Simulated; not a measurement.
**Mg4HO8 (charge +1): single-point calculation**

The run: single-point calculation of Mg4HO8 (defect cell, 13 atoms in the cell, total charge +1). Method and program: DFT LDA, scalar-relativistic, plane waves, PAW, PAW set soft_1, no spin polarisation.

The structure derives from a Materials Project entry. Figures and captions count atoms from 1; the log counts them from 0 in places.

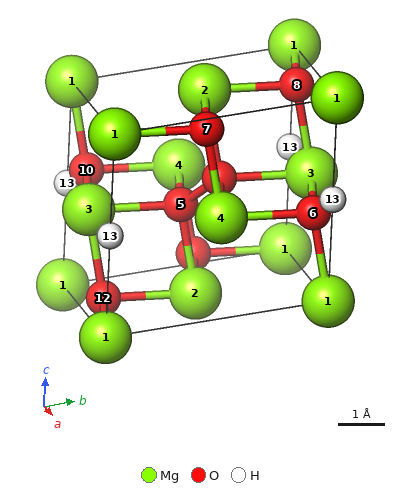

Fig. 1: The structure as given in the input (ball-and-stick view of the cell of the calculation, seen slightly off an axis; atoms are numbered from 1 in the order of the input). Near neighbours in the crystal (not all of them lie inside the picture): Mg has 6 O at 2.05 Å; O has 3 Mg at 2.05 Å and 1 O at 1.45 Å; O has 1 H at 0.73 Å, 3 Mg at 2.05 Å and 1 O at 1.45 Å; H has 2 O at 0.73 Å.

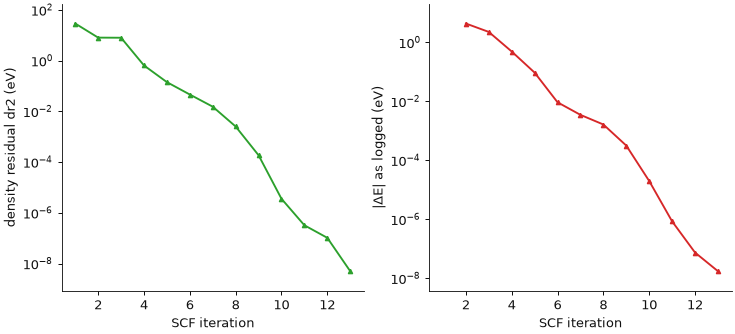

Fig. 2: Convergence of the self-consistent field: density residual dr2 and size of the energy change against the SCF iteration. The residual falls at every step.

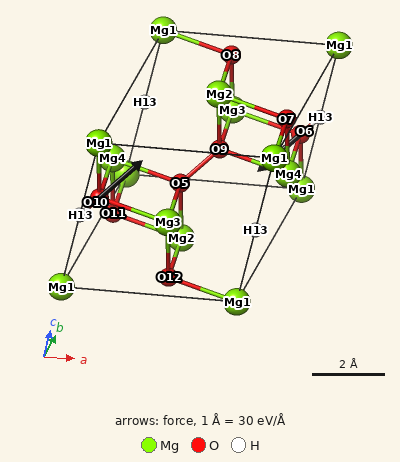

Fig. 3: Forces on the atoms as black arrows (ball-and-stick view of the cell of the calculation, seen at an oblique angle; atoms are numbered from 1 in the order of the input); the smallest are left out. The largest act on O10 (48.32 eV/Å); O6 (48.22 eV/Å). The geometry is not a stationary point of this energy.

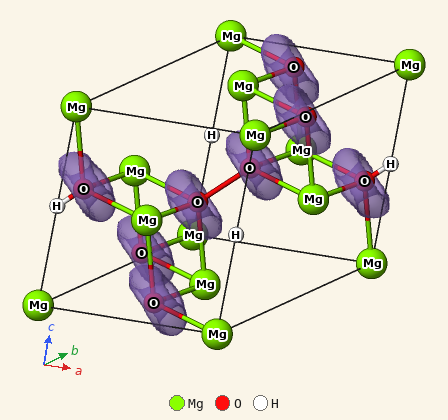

Fig. 4: Isosurface of the electron localisation function at 0.8 (purple), seen at an oblique angle. Core shells and regions of very low density are left out. Sticks mark near contacts. The outline is the calculation cell. Profiles from the grid: O–H (0.73 Å): the ELF climbs to about 0.80 towards the hydrogen, as it does in any bond to H. O–O (1.45 Å): the ELF peaks at about 0.75 between the atoms, as expected for localised, shared-pair bonding. In a PAW calculation such maps are meaningful between the atoms, not at the nuclei.

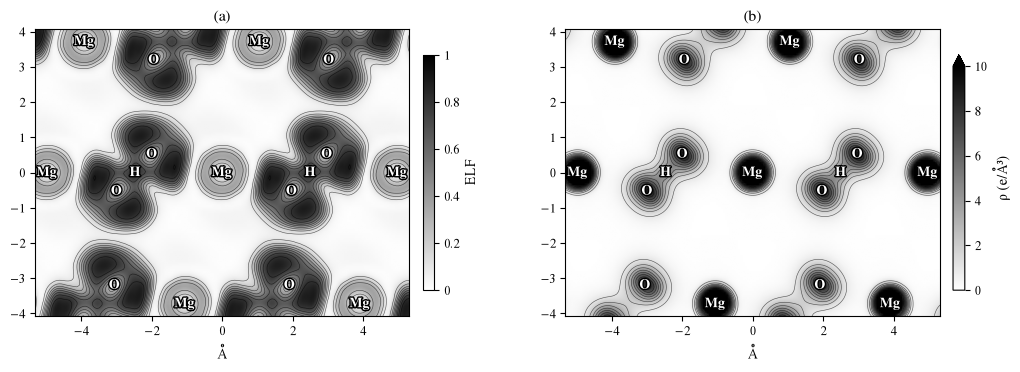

Fig. 5: (a) ELF; (b) valence pseudo-density on the (11̄0) plane of the calculation cell. O–H (0.73 Å): ρ is about 5.2 e/Å³ halfway, with its minimum of 4.6 e/Å³ about 0.5 Å from O; the ELF climbs to about 0.80 towards the hydrogen. O–O (1.45 Å): ρ is about 5.2 e/Å³ halfway, a local maximum along the line; the ELF peaks at about 0.80 between the atoms, which marks localised, shared-pair bonding. Mg–O (2.05 Å): the density is about 0.36 e/Å³ at the midpoint; the ELF is about 0.35 at the midpoint; a polar contact without a shared pair, in a metal. Away from the nuclei the density in this plane falls to 0.02 e/Å³ at its lowest.

The input that produced these results follows, with the program's output.

### Input file
```yaml
crystal:
  lattice:
    - [-3.1159510607, -1.7989951837, 3.425573254]
    - [3.1159510607, -1.7989951837, 3.425573254]
    - [0.0, 3.5979903674, 3.425573254]
  atoms:
    - { symbol: Mg, position: [0.0, 0.0, 0.0] }
    - { symbol: Mg, position: [0.5, 0.5, 0.0] }
    - { symbol: Mg, position: [0.5, 0.0, 0.5] }
    - { symbol: Mg, position: [0.0, 0.5, 0.5] }
    - { symbol: O, position: [0.4294242759, 0.4294242759, 0.4294242759] }
    - { symbol: O, position: [0.9294242759, 0.9294242759, 0.4294242759] }
    - { symbol: O, position: [0.9294242759, 0.4294242759, 0.9294242759] }
    - { symbol: O, position: [0.4294242759, 0.9294242759, 0.9294242759] }
    - { symbol: O, position: [0.5705757241, 0.5705757241, 0.5705757241] }
    - { symbol: O, position: [0.0705757241, 0.0705757241, 0.5705757241] }
    - { symbol: O, position: [0.0705757241, 0.5705757241, 0.0705757241] }
    - { symbol: O, position: [0.5705757241, 0.0705757241, 0.0705757241] }
    - { symbol: H, position: [1.0000207325, 1.0000207325, 0.5000207325] }
total_charge: 1
basis:
  ecutwfc: 420
kpoints:
  mp_grid: { grid: [6, 6, 6] }
hamiltonian:
  xc: lda
  pseudopotentials: { kind: paw, paw: { folder: soft_1 } }
scf:
  occupations: { method: gaussian, width: 0.05 }
output:
  forces: true
  stress: true
  eigenvalues: true
  write_density: true
  write_potential: true
  elf: true
  volumetric_format: npy
```

Launched with:
```bash
dft run input.yaml --threads 4 --pin off --max-ram 8192MiB --backend cpu --events-out ev --progress --plain --runs-dir out
```

### Log
```
Warning: [file] the record states the generating functional pbe (its physics header spells it `PBE`), which answers neither for hamiltonian.xc's functional nor for the lda family's — results may be inconsistent (PPs are generated against a specific XC)
Warning: [file] the record states the generating functional pbe (its physics header spells it `PBE`), which answers neither for hamiltonian.xc's functional nor for the lda family's — results may be inconsistent (PPs are generated against a specific XC)
Warning: [file] the record states the generating functional pbe (its physics header spells it `PBE`), which answers neither for hamiltonian.xc's functional nor for the lda family's — results may be inconsistent (PPs are generated against a specific XC)
Engine: dft, aarch64-unknown-linux-gnu
Pseudopotentials: kind: paw
Pseudopotential: Mg, paw, valence charge 10, recommended cutoff 420 eV (normal), [file]
Pseudopotential: O, paw, valence charge 6, recommended cutoff 420 eV (normal), [file]
Pseudopotential: H, paw, valence charge 1, recommended cutoff 420 eV (normal), [file]
Functional definition: SPW92
  exchange = slater_x
  correlation = pw_c
Crystal: 13 atoms, lattice volume = 115.214 Å³
Basis set: ecut = 420 eV, 2261 PW (Γ)
Bands: 57, of which v1, the nominal top of the filled ones, is band 44 counted from 1 (43 counted from 0)
Symmetry: 6 space group operations
Space group: R3m (ITA 160), of the structure as read, at distance tolerance 4.9e-5 Å
k-points: 32 of 216 (time reversal used)
Non-local potential: Mg, projectors of the file, l = 0: 3, l = 1: 2, l = 2: 1
Non-local potential: O, projectors of the file, l = 0: 2, l = 1: 2, l = 2: 1
Non-local potential: H, projectors of the file, l = 0: 2, l = 1: 1
PAW form: soft (Blöchl's): semilocal exchange-correlation on the pseudo side does not see the compensation charge
PAW frozen core: Mg, regenerated for the run's functional, and the local potential with it (the file was generated under x = pbe(κ = 0.804, μ = 0.2195149727645171), c = pbe(β = 0.06672455060314922))
PAW frozen core: O, regenerated for the run's functional, and the local potential with it (the file was generated under x = pbe(κ = 0.804, μ = 0.2195149727645171), c = pbe(β = 0.06672455060314922))
PAW one-centre angular grid: Mg, 110 points (default); XC on 64 Gauss nodes
PAW one-centre angular grid: O, 110 points (default); XC on 64 Gauss nodes
PAW one-centre angular grid: H, 110 points (default); XC on 64 Gauss nodes
Initial density: superposition of atomic densities (chi_scale 0.1, normalization cell, long waves kept (reshape's long-wave potential 0.01 eV rms))
Initial wavefunctions: pseudopotential atomic-orbital guess
Functional: x = slater, c = lda
SCF iter   1: F=—  HF=-12065.228698 eV  |F-HF|=—  |Δ(HF+E_count)|=         —  Δρ=1.75e-1  dr2=2.91e1  ethr=3.10e-3  ⟨swp⟩=5.2  Hψ=7925  notcnv=0  defer=99
preconditioner: auto → Kerker (q_TF=auto, 2.608 Å⁻¹)  [metal: Δε(μ)=0.012 eV  Ē_g=15.481 eV  σ=0.050 eV  W_gap=0.14  n_scr=26 (ndim 8)  ℏωp=25.4 eV  f_vac=0.000  D(μ)=13.31/eV (n_scr^D=196)]
SCF iter   2: F=—  HF=-12060.867144 eV  |F-HF|=—  |Δ(HF+E_count)|=    4.36e0  Δρ=9.30e-2  dr2=8.09e0  ethr=3.10e-3  ⟨swp⟩=2.7  Hψ=3626  notcnv=0  defer=217
SCF iter   3: F=—  HF=-12058.604369 eV  |F-HF|=—  |Δ(HF+E_count)|=    2.26e0  Δρ=7.73e-2  dr2=8.00e0  ethr=3.10e-3  ⟨swp⟩=3.0  Hψ=3253  notcnv=0  defer=217
SCF iter   4: F=—  HF=-12058.114095 eV  |F-HF|=—  |Δ(HF+E_count)|=   4.90e-1  Δρ=1.87e-2  dr2=6.46e-1  ethr=3.10e-3  ⟨swp⟩=2.0  Hψ=2262  notcnv=0  defer=218
SCF iter   5: F=—  HF=-12058.019862 eV  |F-HF|=—  |Δ(HF+E_count)|=   9.42e-2  Δρ=8.80e-3  dr2=1.42e-1  ethr=7.34e-4  ⟨swp⟩=2.0  Hψ=1793  notcnv=0  defer=218
SCF iter   6: F=—  HF=-12058.010575 eV  |F-HF|=—  |Δ(HF+E_count)|=   9.29e-3  Δρ=5.28e-3  dr2=4.61e-2  ethr=1.61e-4  ⟨swp⟩=1.7  Hψ=2123  notcnv=0  defer=220
SCF iter   7: F=—  HF=-12058.007095 eV  |F-HF|=—  |Δ(HF+E_count)|=   3.48e-3  Δρ=3.00e-3  dr2=1.53e-2  ethr=5.23e-5  ⟨swp⟩=1.0  Hψ=1626  notcnv=0  defer=220
SCF iter   8: F=—  HF=-12058.005451 eV  |F-HF|=—  |Δ(HF+E_count)|=   1.64e-3  Δρ=1.17e-3  dr2=2.53e-3  ethr=1.74e-5  ⟨swp⟩=1.0  Hψ=1598  notcnv=0  defer=220
SCF iter   9: F=—  HF=-12058.005135 eV  |F-HF|=—  |Δ(HF+E_count)|=   3.16e-4  Δρ=3.13e-4  dr2=1.86e-4  ethr=2.87e-6  ⟨swp⟩=1.8  Hψ=1709  notcnv=0  defer=220
SCF iter  10: F=—  HF=-12058.005115 eV  |F-HF|=—  |Δ(HF+E_count)|=   1.99e-5  Δρ=4.88e-5  dr2=3.57e-6  ethr=2.12e-7  ⟨swp⟩=1.9  Hψ=2004  notcnv=0  defer=220
SCF iter  11: F=—  HF=-12058.005116 eV  |F-HF|=—  |Δ(HF+E_count)|=   8.52e-7  Δρ=1.42e-5  dr2=3.22e-7  ethr=4.06e-9  ⟨swp⟩=2.4  Hψ=2706  notcnv=0  defer=220
SCF iter  12: F=—  HF=-12058.005116 eV  |F-HF|=—  |Δ(HF+E_count)|=   7.46e-8  Δρ=7.20e-6  dr2=1.03e-7  ethr=1.14e-10  ⟨swp⟩=17.6  Hψ=14826  notcnv=0
SCF iter  13: F=-12058.005116 eV  HF=-12058.005116 eV  |F-HF|=3.47e-9  |Δ(HF+E_count)|=   1.74e-8  Δρ=1.54e-6  dr2=4.98e-9  ethr=1.14e-10  ⟨swp⟩=7.9  Hψ=10267  notcnv=0
SCF 1 converged in 13 iterations: F = -12058.005116 eV  dr2 = 4.98e-9
  greatest PAW one-centre occupation: 1.000 electrons in one spin orbital (limit 2), on the Mg atom at site 0 (counted from 0), in its partial waves of l = 1
SCF converged after 13 iterations
Free energy (F): -12058.005116 eV
Harris-Foulkes:  -12058.005116 eV  (|F-HF|=3.47e-9)
Internal energy: -12058.004645 eV  (E = F + TS)
E sigma→0 (E₀):  -12058.004881 eV
Entropy (-TS):   -0.000471 eV (-0.036 meV/atom)
Fermi energy:    7.071736 eV
--- Per-component energies (eV) ---
  E_band       = -1390.259828
  E_kinetic    = 1656.071135
  E_local      = -8795.252632  (includes V_loc(G=0)·N_el)
  E_nonlocal   = 1225.590639
  E_hartree    = 2961.478716
  E_xc         = -674.418475
  E_vxc        = -868.743403  (∫ρ·V_xc dr)
  E_paw        = -2333.769141  (= ΣΔE_a)
  E_vpaw       = -530.886928  (= ΣTr[D̂ρ^β])
  E_aug_tail   = 0.003892  (compensation charges beyond the density's cutoff)
  E_ewald      = -6099.086068
  E_core_change = 1.377289  (= ΣΔE_core)
  E_smearing   = -0.000471  (= −TS)
  E_closure    = -0.000000  (closes the sum)
  E_deformation_potential = 15.550209  (in the stress; not in F)
  Σ components = -12058.005116   (vs F -12058.005116, Δ=0.00e0)
--- Forces (eV/Å), atoms counted from 1 ---
  atom   1  Mg     0.00000000    -0.00027079     0.00005233
  atom   2  Mg     0.00000000     0.00000000     0.00007998
  atom   3  Mg     0.00023451     0.00013540     0.00005233
  atom   4  Mg    -0.00023451     0.00013540     0.00005233
  atom   5  O      0.00000000     0.02622913     0.47861845
  atom   6  O     -0.00000000    -0.00000000   -48.21806175
  atom   7  O     -0.02271509    -0.01311457     0.47861845
  atom   8  O      0.02271509    -0.01311457     0.47861845
  atom   9  O     -0.00000000    -0.02632413    -0.47853839
  atom  10  O      0.00000000     0.00000000    48.32320583
  atom  11  O      0.02279736     0.01316206    -0.47853839
  atom  12  O     -0.02279736     0.01316206    -0.47853839
  atom  13  H     -0.00000000    -0.00000000    -0.10562108
  max |Σ_I F_I| component: 1.55e-7 eV/Å
--- Stress (GPa, compression-positive) ---
        7.795273       0.000000       0.000000
       -0.000000       7.795273       0.000000
        0.000000       0.000000      99.849081
  P = ⅓ Tr σ = 38.4799 GPa (384.799 kbar)
--- Band table (eV; the first three rows and the last of 32) ---
  k-point 0: bands = ["-65.3278", "-65.3249", "-65.3249", "-64.8524", "-32.8456", "-32.8165", "-32.8165", "-32.7618", "-32.7618", "-32.7590", "-32.7414", "-32.7404", "-32.7404", "-32.3031", "-32.3031", "-32.2990", "-23.5352", "-14.4039", "-13.8717", "-13.8717", "-9.6021", "-7.8173", "-7.8173", "-7.1727", "-4.0567", "-0.3805", "-0.2522", "-0.2522", "0.7114", "0.7114", "1.3196", "2.0305", "2.0305", "2.5343", "3.3480", "3.3480", "4.0304", "4.0304", "4.7417", "5.8988", "5.8988", "6.7762", "6.7762", "7.0725", "7.1520", "11.0862", "11.0862", "11.7566", "12.1410", "14.6652", "14.8332", "14.8332", "18.1361", "18.1361", "18.4670", "19.4756", "19.7082"]
  k-point 1: bands = ["-65.3276", "-65.3251", "-65.3249", "-64.8524", "-32.8438", "-32.8181", "-32.8162", "-32.7614", "-32.7606", "-32.7583", "-32.7427", "-32.7420", "-32.7406", "-32.3034", "-32.3032", "-32.2991", "-23.5325", "-14.3699", "-13.8996", "-13.8656", "-9.6093", "-7.8323", "-7.8031", "-7.2472", "-3.9904", "-0.4185", "-0.3133", "-0.1943", "0.6861", "0.8479", "1.4217", "2.0207", "2.0572", "2.4871", "3.1839", "3.2647", "4.0402", "4.0784", "4.7867", "5.8082", "5.9614", "6.5990", "6.7594", "6.9889", "7.2803", "11.1173", "11.1451", "11.7542", "12.4107", "14.7850", "15.0520", "15.1155", "17.9516", "18.0055", "18.2902", "19.1150", "19.4414"]
  k-point 2: bands = ["-65.3272", "-65.3255", "-65.3249", "-64.8524", "-32.8390", "-32.8224", "-32.8158", "-32.7609", "-32.7572", "-32.7558", "-32.7465", "-32.7460", "-32.7406", "-32.3041", "-32.3034", "-32.2992", "-23.5276", "-14.2836", "-13.9737", "-13.8533", "-9.6235", "-7.8625", "-7.7480", "-7.4182", "-3.8604", "-0.4933", "-0.3953", "-0.0130", "0.5386", "1.0853", "1.6624", "2.0406", "2.0707", "2.4897", "2.7881", "3.0954", "4.0337", "4.2058", "4.8688", "5.6201", "6.1119", "6.3260", "6.7018", "6.8184", "7.4375", "11.1803", "11.2986", "11.6973", "13.1290", "14.6782", "15.7868", "15.8249", "17.5924", "17.6448", "17.9360", "18.6830", "19.1466"]
  k-point 31: bands = ["-65.3277", "-65.3249", "-65.3249", "-64.8524", "-32.8525", "-32.8147", "-32.8147", "-32.7638", "-32.7638", "-32.7619", "-32.7406", "-32.7393", "-32.7393", "-32.3034", "-32.3034", "-32.2995", "-23.5062", "-14.0122", "-13.9610", "-13.9610", "-9.9684", "-8.2788", "-7.3772", "-7.3772", "-3.7681", "-0.6521", "-0.6521", "0.0573", "0.0573", "0.6321", "1.5940", "2.0899", "2.0899", "3.1246", "3.1246", "3.1990", "4.4651", "4.4651", "5.8956", "5.9147", "5.9463", "5.9463", "6.9420", "7.0354", "7.0354", "10.5251", "11.6906", "11.6906", "11.7131", "15.8112", "15.8112", "15.8449", "16.9061", "17.4327", "17.4327", "17.9791", "19.9064"]
```

### Summary

- outcome: converged
- electrons treated: 88
- free energy: −12058.0051 eV
- Fermi energy: 7.072 eV
- gap on the k-point mesh: none (metallic)
- pressure: 38.48 GPa
- largest force (length of the vector): 48.323 eV/Å
- hardware: 4 threads of Arm Neoverse V2, 24 GiB of memory available, shared host
- wall time: 8.3 s (CPU time 32 s)
- peak memory: 0.47 GiB

### Notes

The program warns: the PAW datasets were made with another functional.
